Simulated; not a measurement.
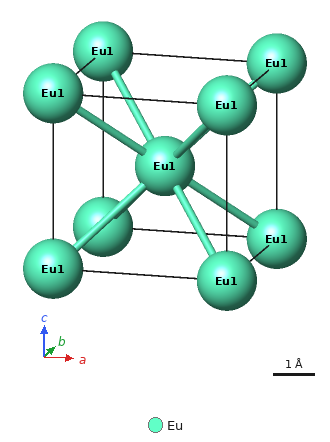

The structure as given in the input (ball-and-stick view of the cell 2 times as large as that of the calculation, set on its symmetry axes, seen slightly off an axis; atoms are numbered from 1 in the order of the input). Near neighbours in the crystal (not all of them lie inside the picture): Eu has 8 Eu at 3.82 Å.

## Eu: single-point calculation

System: Eu (1 atom in the cell).
Method: DFT, PBEsol, all-electron datasets made for the crystal, spin-polarised.

The structure derives from a Materials Project entry. Figures and captions count atoms from 1; the log counts them from 0 in places.

## Input file
```yaml
crystal:
  lattice:
    - [-2.2057631598, 2.2057631598, 2.2057631598]
    - [2.2057631598, -2.2057631598, 2.2057631598]
    - [2.2057631598, 2.2057631598, -2.2057631598]
  atoms:
    - { symbol: Eu, position: [0.0, 0.0, 0.0], spin: 7.0 }
magnetization:
  spin_polarized: true
kpoints:
  mp_grid: { grid: [10, 10, 10] }
scf:
  occupations: { method: fermi_dirac, width: 0.05 }
  mixing: { algorithm: broyden, beta: 0.05 }
hamiltonian:
  xc: pbesol
  pseudopotentials: { kind: all_electron, datasets: crystal }
output:
  forces: true
  stress: true
  eigenvalues: true
  efg: { contact_densities: true }
```

Run as:
```bash
dft run input.yaml --threads 1 --pin off --max-ram 3072MiB --backend cpu --events-out ev --progress --plain --runs-dir out
```

## Output
```
hamiltonian.pseudopotentials.datasets: crystal makes datasets for this crystal and solves the spheres of its atoms anew in each pass: cutoff 260.0 eV, the density's 1040.0 eV; recipe fae80d1d6eb3.33, for an error of 0.50 meV an atom under PBE, 0.5 meV for the cell; an energy difference from a run of another recipe may be off by several times the error for the cell, under r2SCAN by more, where some 0.1 meV an atom stays at smaller errors; Eu in spheres of 1.376 Å, 17 of its electrons in bands
band count auto-derived: 18 (N_el = 17.0; filled up to band 9; 16 by the electrons, moments and atoms)
Eu: output.efg is read without spin–orbit coupling, which moves field gradients at and beside such atoms by some per cent and up to a factor of two; PAW files take it under magnetization.noncollinear and magnetization.spin_orbit
Engine: dft, aarch64-unknown-linux-gnu
Pseudopotentials: kind: all_electron
Pseudopotential: Eu, paw, valence charge 17, recommended cutoff 260 eV (normal), crystal/all_electron/pbesol/scalar/gaussian/Eu, Koelling and Harmon's equation, gaussian nucleus
Functional definition: PBEsol
  exchange = pbesol_x
  correlation = pbesol_c
a search for the magnetic state begins, with frozen cores and fixed partial waves. It gives no result and prints no iterations
the search for the magnetic state of this step took 47 SCF iterations with frozen cores. It stayed in its first state, in which the spheres begin
Crystal: 1 atoms, lattice volume = 42.928 Å³
Basis set: ecut = 260 eV, 381 PW (Γ), exchange–correlation on 48×48×48 points (8 copies of the dense FFT grid, shifted against one another)
Bands: 18, of which v1, the nominal top of the filled ones, is band 9 counted from 1 (8 counted from 0)
Symmetry: 48 space group operations
Space group: Im-3m (ITA 229), of the structure as read, at distance tolerance 3.5e-5 Å
Magnetic group: BNS 229.140 (UNI 1642), of the structure as read, at distance tolerance 3.5e-5 Å
k-points: 47 of 1000
Non-local potential: Eu, projectors of the file, l = 0: 2, l = 1: 2, l = 2: 1, l = 3: 2
PAW form: soft (Blöchl's): semilocal exchange-correlation on the pseudo side does not see the compensation charge
PAW one-centre angular grid: Eu, 590 points (default); XC on its mesh's 1841 points in the sphere
Initial density: read from a saved state, or passed on in memory by an earlier SCF of this step, an earlier step, the calling program or the single point that the run made first
Starting moments: Σ|m| = 7 μB on 1 of 1 site; this step starts from the density that it was given
Initial wavefunctions: pseudopotential atomic-orbital guess
Functional: x = pbesol(κ = 0.804, μ = 0.12345679012345678), c = pbesol(β = 0.046)
iter 1 solved again at ethr=2.24e-3 eV; its pass at ethr=1.00e-1 eV (dr2=3.81e-1 eV) is discarded
SCF iter   1: F=—  HF=-294969.382330 eV  |F-HF|=—  |Δ(HF+E_count)|=         —  Δρ=2.89e-2 (↑2.89e-2 ↓2.20e-3)  dr2=3.66e-1  dr2_m=7.43e-2  M=7.426 μB ∫|m|=7.426 μB  β_m=0.20  ethr=2.24e-3  ⟨swp⟩=2.6  Hψ=9154  notcnv=0
preconditioner: auto → Kerker (q_TF=auto, 2.338 Å⁻¹)  [metal: Δε(μ)=0.003 eV  Ē_g=12.276 eV  σ=0.050 eV  W_gap=0.01  n_scr=12 (ndim 8)  ℏωp=22.0 eV  f_vac=0.000  D(μ)=1.49/eV (n_scr^D=12)]
spin=Collinear: Kerker preconditioning applied to the charge; magnetization (m = ρ↑ − ρ↓) channel mixes plain (no charge-response kernel on spin).
SCF iter   2: F=—  HF=-294969.368987 eV  |F-HF|=—  |Δ(HF+E_count)|=   1.33e-2  Δρ=2.43e-2 (↑2.43e-2 ↓3.45e-3)  dr2=2.98e-1  dr2_m=4.41e-2  M=7.414 μB ∫|m|=7.414 μB  β_m=0.20  ethr=2.15e-3  ⟨swp⟩=2.0  Hψ=3040  notcnv=0  κ⁻¹=1.0e0(r=1)
SCF iter   3: F=—  HF=-294969.275137 eV  |F-HF|=—  |Δ(HF+E_count)|=   9.38e-2  Δρ=1.12e-2 (↑1.76e-3 ↓1.12e-2)  dr2=4.88e-2  dr2_m=1.23e-2  M=7.340 μB ∫|m|=7.340 μB  β_m=0.20  ethr=1.75e-3  ⟨swp⟩=2.5  Hψ=4545  notcnv=0  κ⁻¹=2.4e-4(r=2)
iter 4 solved again at ethr=1.36e-6 eV; its pass at ethr=2.87e-4 eV (dr2=2.31e-4 eV) is discarded
SCF iter   4: F=—  HF=-294969.238964 eV  |F-HF|=—  |Δ(HF+E_count)|=   3.62e-2  Δρ=4.45e-3 (↑4.00e-3 ↓4.45e-3)  dr2=2.25e-4  dr2_m=6.77e-3  M=7.294 μB ∫|m|=7.294 μB  β_m=0.20  ethr=1.36e-6  ⟨swp⟩=3.5  Hψ=7049  notcnv=0  defer=1  κ⁻¹=1.0e-4(r=3)
SCF iter   5: F=—  HF=-294969.229234 eV  |F-HF|=—  |Δ(HF+E_count)|=   9.73e-3  Δρ=2.80e-3 (↑2.80e-3 ↓1.77e-3)  dr2=1.07e-3  dr2_m=1.87e-3  M=7.306 μB ∫|m|=7.306 μB  β_m=0.20  ethr=1.32e-6  ⟨swp⟩=3.7  Hψ=3942  notcnv=0  κ⁻¹=8.2e-5(r=4)
SCF iter   6: F=—  HF=-294969.228587 eV  |F-HF|=—  |Δ(HF+E_count)|=   6.47e-4  Δρ=6.56e-3 (↑6.56e-3 ↓1.10e-3)  dr2=1.68e-2  dr2_m=4.57e-3  M=7.270 μB ∫|m|=7.270 μB  β_m=0.20  ethr=1.32e-6  ⟨swp⟩=4.0  Hψ=4316  notcnv=0  κ⁻¹=4.8e-5(r=5)
SCF iter   7: F=—  HF=-294969.229193 eV  |F-HF|=—  |Δ(HF+E_count)|=   6.07e-4  Δρ=1.18e-3 (↑1.18e-3 ↓7.48e-4)  dr2=1.12e-3  dr2_m=2.08e-4  M=7.327 μB ∫|m|=7.327 μB  β_m=0.20  ethr=1.32e-6  ⟨swp⟩=3.7  Hψ=4245  notcnv=0  κ⁻¹=1.8e-6(r=6)
SCF iter   8: F=—  HF=-294969.234784 eV  |F-HF|=—  |Δ(HF+E_count)|=   5.59e-3  Δρ=7.32e-4 (↑7.32e-4 ↓1.59e-4)  dr2=3.47e-4  dr2_m=5.49e-5  M=7.331 μB ∫|m|=7.331 μB  β_m=0.20  ethr=1.32e-6  ⟨swp⟩=2.0  Hψ=6922  notcnv=0  defer=1  κ⁻¹=1.8e-6(r=6)
SCF iter   9: F=—  HF=-294969.234995 eV  |F-HF|=—  |Δ(HF+E_count)|=   2.11e-4  Δρ=6.46e-4 (↑6.46e-4 ↓1.54e-4)  dr2=1.78e-4  dr2_m=5.23e-5  M=7.333 μB ∫|m|=7.333 μB  β_m=0.20  ethr=1.32e-6  ⟨swp⟩=2.1  Hψ=2541  notcnv=0  κ⁻¹=7.0e-7(r=7)
SCF iter  10: F=—  HF=-294969.235044 eV  |F-HF|=—  |Δ(HF+E_count)|=   4.89e-5  Δρ=4.64e-4 (↑4.64e-4 ↓2.14e-4)  dr2=6.11e-5  dr2_m=3.61e-5  M=7.333 μB ∫|m|=7.333 μB  β_m=0.20  ethr=1.05e-6  ⟨swp⟩=2.0  Hψ=2534  notcnv=0  κ⁻¹=6.3e-7(r=8)
SCF iter  11: F=—  HF=-294969.235112 eV  |F-HF|=—  |Δ(HF+E_count)|=   6.77e-5  Δρ=8.06e-4 (↑8.06e-4 ↓2.68e-4)  dr2=4.24e-4  dr2_m=5.70e-5  M=7.324 μB ∫|m|=7.324 μB  β_m=0.20  ethr=3.59e-7  ⟨swp⟩=3.7  Hψ=4496  notcnv=0  defer=1  κ⁻¹=4.9e-8(r=8)
SCF iter  12: F=—  HF=-294969.235099 eV  |F-HF|=—  |Δ(HF+E_count)|=   1.28e-5  Δρ=6.42e-4 (↑6.42e-4 ↓2.33e-4)  dr2=2.64e-4  dr2_m=3.89e-5  M=7.325 μB ∫|m|=7.325 μB  β_m=0.20  ethr=3.59e-7  ⟨swp⟩=2.0  Hψ=2535  notcnv=0  κ⁻¹=1.3e-7(r=8)
SCF iter  13: F=—  HF=-294969.235096 eV  |F-HF|=—  |Δ(HF+E_count)|=   2.94e-6  Δρ=4.48e-5 (↑4.48e-5 ↓4.33e-5)  dr2=2.67e-7  dr2_m=6.61e-7  M=7.326 μB ∫|m|=7.326 μB  β_m=0.20  ethr=3.59e-7  ⟨swp⟩=2.9  Hψ=3049  notcnv=0  κ⁻¹=3.2e-8(r=8)
SCF iter  14: F=—  HF=-294969.235099 eV  |F-HF|=—  |Δ(HF+E_count)|=   2.78e-6  Δρ=4.87e-5 (↑4.87e-5 ↓3.12e-5)  dr2=1.31e-6  dr2_m=3.70e-7  M=7.326 μB ∫|m|=7.326 μB  β_m=0.20  ethr=1.57e-9  ⟨swp⟩=3.6  Hψ=3377  notcnv=0  κ⁻¹=1.5e-7(r=8)
SCF iter  15: F=—  HF=-294969.235100 eV  |F-HF|=—  |Δ(HF+E_count)|=   9.09e-7  Δρ=1.32e-5 (↑1.32e-5 ↓1.29e-5)  dr2=9.50e-8  dr2_m=2.96e-8  M=7.326 μB ∫|m|=7.326 μB  β_m=0.20  ethr=1.57e-9  ⟨swp⟩=3.4  Hψ=3157  notcnv=0  κ⁻¹=5.6e-8(r=8)
SCF iter  16: F=—  HF=-294969.235100 eV  |F-HF|=—  |Δ(HF+E_count)|=   4.25e-9  Δρ=1.43e-5 (↑1.43e-5 ↓1.28e-5)  dr2=7.39e-8  dr2_m=4.43e-8  M=7.326 μB ∫|m|=7.326 μB  β_m=0.20  ethr=5.59e-10  ⟨swp⟩=2.1  Hψ=2545  notcnv=0  κ⁻¹=4.5e-6(r=8)
SCF iter  17: F=—  HF=-294969.235100 eV  |F-HF|=—  |Δ(HF+E_count)|=   1.41e-7  Δρ=1.86e-5 (↑1.86e-5 ↓1.19e-5)  dr2=5.56e-8  dr2_m=7.79e-8  M=7.326 μB ∫|m|=7.326 μB  β_m=0.20  ethr=4.35e-10  ⟨swp⟩=2.9  Hψ=2646  notcnv=0  κ⁻¹=1.4e-6(r=8)
SCF iter  18: F=-294969.235100 eV  HF=-294969.235100 eV  |F-HF|=1.69e-8  |Δ(HF+E_count)|=   1.21e-7  Δρ=4.77e-6 (↑4.77e-6 ↓3.15e-6)  dr2=1.54e-8  dr2_m=1.55e-9  M=7.327 μB ∫|m|=7.327 μB  ethr=3.27e-10  ⟨swp⟩=3.3  Hψ=2889  notcnv=0
SCF 1 converged in 18 iterations: F = -294969.235101 eV  dr2 = 1.54e-8
  Residual-converged pass: ⟨swp⟩=4.0  Hψ=3434  notcnv=0  max |occ|·‖R‖ = 3.7e-6 eV (tolerance 3.7e-6 eV)  dr2=1.56e-8  dr2_m=1.66e-9  dr2_onsite=2.35e-8  max |Δocc| = 3.3e-10
  greatest PAW one-centre occupation: 1.000 electrons in one spin orbital (limit 2), on the Eu atom at site 0 (counted from 0), in its partial waves of l = 0
```

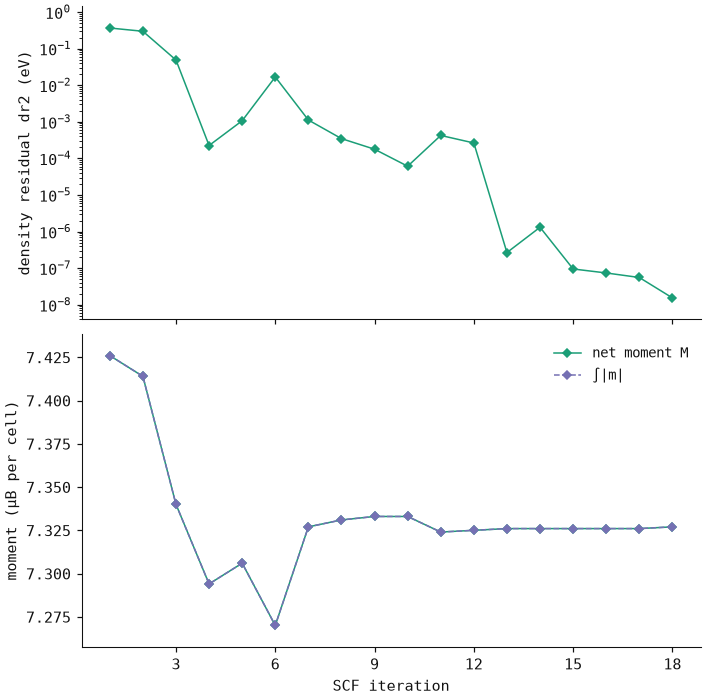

Convergence of the self-consistent field: density residual dr2 and magnetic moment against the SCF iteration. The residual falls unevenly and jumps up by a factor of two or more 4 times on the way down. The net moment goes from 7.4 to 7.3 μB per cell.

```
this state was not tested for a lower state beside it, because the mixer in use, unlike msr1, does not test its closes by its own steps (another_mixer; see scf.mixing.algorithm and scf.lower_state_search)
SCF converged after 18 iterations
Magnetization: 7.3269 μB (12.1634 up, 4.8366 down)
Absolute magnetization: 7.3269 μB (∫|ρ↑−ρ↓|)
Spin contamination: -0.0051 ħ² per cell (⟨S²⟩ above its minimum at these occupations)
Per-site moments (μB) at R_I (Å): [(7.051489486900203, 1.5759537181728733)]
Free energy (F): -294969.235101 eV
Harris-Foulkes:  -294969.235101 eV  (|F-HF|=1.69e-8)
Internal energy: -294969.221812 eV  (E = F + TS)
E sigma→0 (E₀):  -294969.228456 eV
Entropy (-TS):   -0.013289 eV (-13.289 meV/atom)
Past the cutoff: the bands carry plane waves up to 1.75 times it, of which those up to 1.5 times it add -0.002053 eV an atom, each by itself; the spheres take 0.001692 eV an atom off the energy for waves past 1.75 times it
By the cutoff:   a pressure is off by up to 0.012 GPa (1.2 times the spheres' own share and the shells' term, over an atom's volume, and 0.004 GPa: a bound that held against runs at twice the plane waves)
Past the cutoffs: a stress includes 0.0097 GPa for waves and charges beyond them, in addition to the slope of what the spheres take
In the spheres:  the bands' charges fall short by 6.0e-6 e at most (sound up to 1e-3)
Fermi energy:    10.555641 eV
--- Per-component energies (eV) ---
  E_band       = -21.570171
  E_kinetic    = 222.186414
  E_local      = -1785.415495  (includes V_loc(G=0)·N_el)
  E_nonlocal   = 210.740531
  E_hartree    = 832.724535
  E_xc         = -107.023323
  E_vxc        = -139.228795  (∫ρ·V_xc dr)
  E_paw        = -297276.343804  (= ΣΔE_a)
  E_vpaw       = -4845.699261  (= ΣTr[D̂ρ^β])
  E_ewald      = -1716.487669
  E_smearing   = -0.013289  (= −TS)
  E_closure    = 4650.397000  (closes the sum)
  Σ components = -294969.235101   (vs F -294969.235101, Δ=0.00e0)
  The terms above E_closure are by the made datasets' own strengths, without shells solved beside the bands.
--- Forces (eV/Å), atoms counted from 1 ---
  atom   1  Eu     0.00000000     0.00000000    -0.00000000
  max |Σ_I F_I| component: 2.05e-31 eV/Å
--- Stress (GPa, compression-positive) ---
       -1.503717      -0.000000       0.000000
       -0.000000      -1.503717       0.000000
       -0.000000      -0.000000      -1.503717
  P = ⅓ Tr σ = -1.5037 GPa (-15.037 kbar)
--- PAW observables at the nuclei: V_zz in 10²¹ V/m², potentials from the cell's mean, atoms counted from 1 ---
  atom   1  Eu V_zz =    -0.000000   η = 0.0000   by run symmetry: forbidden
            electrostatic potential = -11491.546872 V   contact ρ = 3671908.527307 e/Å³   contact ρ_s (e/Å³): all electrons +5.134427, valence +43.383695
--- Band table (eV; the first three rows and the last of 94) ---
  k-point 0 ↑: bands = ["-30.9825", "-9.5945", "-9.5945", "-9.5945", "6.1715", "9.9811", "9.9811", "9.9811", "10.1410", "10.1410", "10.1410", "10.1834", "12.3203", "12.3203", "12.3203", "14.0371"]
  k-point 1 ↑: bands = ["-30.9794", "-9.6370", "-9.6080", "-9.5947", "6.3974", "9.9792", "9.9844", "9.9884", "10.1289", "10.1329", "10.1356", "10.1663", "12.1613", "12.2442", "12.5691", "13.8187"]
  k-point 2 ↑: bands = ["-30.9713", "-9.7460", "-9.6431", "-9.5950", "7.0237", "9.9758", "9.9901", "10.0111", "10.0942", "10.1014", "10.1262", "10.1562", "11.7871", "11.8727", "13.2709", "13.6858"]
  k-point 46 ↓: bands = ["-27.8261", "-7.5996", "-7.5996", "-7.5996", "10.2700", "10.2700", "14.3714", "14.3714", "14.3714", "14.5463", "14.9045", "14.9045", "14.9045", "16.7557", "16.7557", "16.7557"]
```

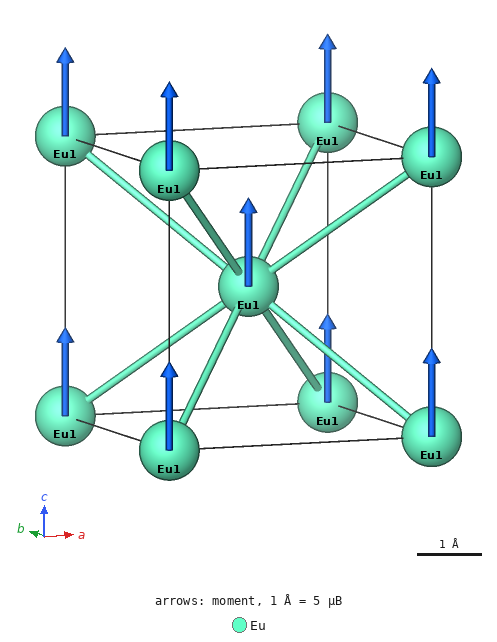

Magnetic moments of the sites as blue arrows (ball-and-stick view of the cell 2 times as large as that of the calculation, set on its symmetry axes, seen slightly off an axis; atoms are numbered from 1 in the order of the input); small moments hardly show. The run is collinear, so the axis drawn is arbitrary. Site moments: Eu1 (7.05 μB). They are counted near the atoms and needn't add up to the moment of the cell.

## Results in brief

- outcome: converged
- space group (tolerance 0.01 Å): Im-3m (229)
- electrons in bands (core shells apart): 17
- free energy: −294969.2351 eV
- Fermi energy: 10.556 eV
- net moment of the cell: 7.33 μB
- integrated absolute moment: 7.33 μB
- pressure: −1.50 GPa
- largest force (length of the vector): under 0.001 eV/Å
- hardware: 1 thread of Arm Neoverse V2, 24 GiB of memory available, shared host
- wall time: 28 s
- peak memory: 0.48 GiB

## Remarks

Settings chosen away from the usual ones: scf.mixing.algorithm = "broyden", scf.mixing.beta = 0.05. Warnings of the run: the field gradients leave out spin–orbit coupling; the state was not tested for a lower one.
